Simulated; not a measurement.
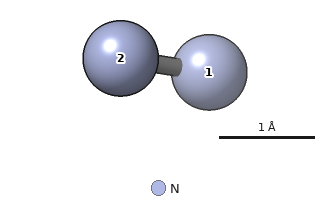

Figure 1. The structure as given in the input (ball-and-stick view, seen at a tilt; atoms are numbered from 1 in the order of the input). Bond lengths as drawn: N–N 1.09 Å.

## Run report: N₂, geometry relaxation

System: N₂.
Method: RKS PBE0-D4/def2-TZVP.

Figures and captions count atoms from 1; the log counts them from 0 in places.

The input
```yaml
crystal:
  periodic: [false, false, false]
  atoms:
    - {symbol: N, position_ang: [0.004944, 0.207131, -2.488412]}
    - {symbol: N, position_ang: [0.064941, -0.044640, -1.430180]}
basis:
  gaussian: {orbitals: def2-TZVP}
hamiltonian: {xc: pbe0, dispersion: d4}
relax: {f_tol: 0.005, max_steps: 200}
```

Machine: 2 CPU threads, shared host.

Run as:
```bash
dft run in.yaml --threads 2 --pin off --events-out ev --progress --plain --max-ram 5222MiB
```

What the program printed
```
Functional definition: PBE0
  name "PBE0"
  cite "Adamo & Barone, J. Chem. Phys. 110, 6158 (1999) doi:10.1063/1.478522"
  cite "Perdew, Burke & Ernzerhof, Phys. Rev. Lett. 77, 3865 (1996) doi:10.1103/PhysRevLett.77.3865"
  parent pbe
  parameter a = 0.25
  parameter kappa = 0.804
  parameter beta = 0.06672455060314922
  exchange = (1 - a)*pbe_x(kappa = kappa, mu = beta*pi^2/3) + a*exact_x
  correlation = pbe_c(beta = beta)
310 factors; their error is unknown
mean field evaluation 1: about -2977.2105 eV, gradient 2.3e1 eV
mean field evaluation 2: about -2977.7439 eV, gradient 1.5e1 eV
mean field evaluation 4: about -2978.1695 eV, gradient 6.8e-2 eV
mean field evaluation 8: about -2978.1854 eV, gradient 3.4e-3 eV
mean field -2978.18540648 eV, -109.4462950014 hartree, gradient 3.9e-6 eV, S^2 0.000000; 0 other end points of the search recorded, 0 dependent functions left out
the calculation of the forces begins
reference -2978.18542220 eV, -109.4462955792 hartree; 7, 7 occupied and 55, 55 virtual orbitals, 310 factors
relax step   1: F+E_penalty+E_count = -2978.19339573 eV  Δ(F+E_penalty+E_count) = +0.000e0 eV  max|allowed force component| = 8.659e-3 eV/Å  Δτ_max = 0.0000 Å  (22 SCF iters, accepted)
these checks for a lower state are left out or cut short: starts, cluster_reference, orbital_swaps, neighbouring_geometries, increment
310 factors; their error is unknown
mean field evaluation 16: about -2978.1853 eV, gradient 2.5e-1 eV
mean field -2978.18540672 eV, -109.4462950104 hartree, gradient 4.7e-6 eV, S^2 0.000000; 0 other end points of the search recorded, 0 dependent functions left out
the calculation of the forces begins
reference -2978.18542244 eV, -109.4462955881 hartree; 7, 7 occupied and 55, 55 virtual orbitals, 310 factors
relax step   2: F+E_penalty+E_count = -2978.19339597 eV  Δ(F+E_penalty+E_count) = -2.414e-7 eV  max|allowed force component| = 1.610e-3 eV/Å  Δτ_max = 0.0000 Å  (28 SCF iters, accepted)
310 factors; their error is unknown
mean field evaluation 32: about -2978.1695 eV, gradient 6.8e-2 eV
mean field -2978.18540672 eV, -109.4462950104 hartree, gradient 4.7e-6 eV, S^2 0.000000; 1 other end points of the search recorded, 0 dependent functions left out
the calculation of the forces begins
reference -2978.18542244 eV, -109.4462955881 hartree; 7, 7 occupied and 55, 55 virtual orbitals, 310 factors
Total energy: -2978.19341169 eV, -109.4465891877 hartree
Atom 0 at     0.004942     0.207139    -2.488444 Å, force     0.000091    -0.000383     0.001610 eV/Å
Atom 1 at     0.064943    -0.044648    -1.430148 Å, force    -0.000091     0.000383    -0.001610 eV/Å
Dipole moment:    -0.000000     0.000000    -0.000000 e Å
```

Trajectory as extended XYZ (Å, eV, eV/Å), 2 frames, from step=1 to step=2
```
2
Properties=species:S:1:pos:R:3:forces:R:3 step=1 energy=-2978.19340
N     0.0049    0.2071   -2.4884   -0.0005   0.0021  -0.0087
N     0.0649   -0.0446   -1.4302    0.0005  -0.0021   0.0087
2
Properties=species:S:1:pos:R:3:forces:R:3 step=2 energy=-2978.19340
N     0.0049    0.2071   -2.4884    0.0001  -0.0004   0.0016
N     0.0649   -0.0446   -1.4301   -0.0001   0.0004  -0.0016
```

Key numbers

```csv
quantity,value
outcome,converged
total energy,−2978.1934 eV
mean-field energy,−2978.1854 eV
dispersion energy,−0.0080 eV
SCF solution under orbital rotations,stable
largest force (length of the vector) at the end,0.002 eV/Å
dipole moment,0.00 D
wall time,0.75 s (CPU time 1.3 s)
peak memory,0.22 GiB
```
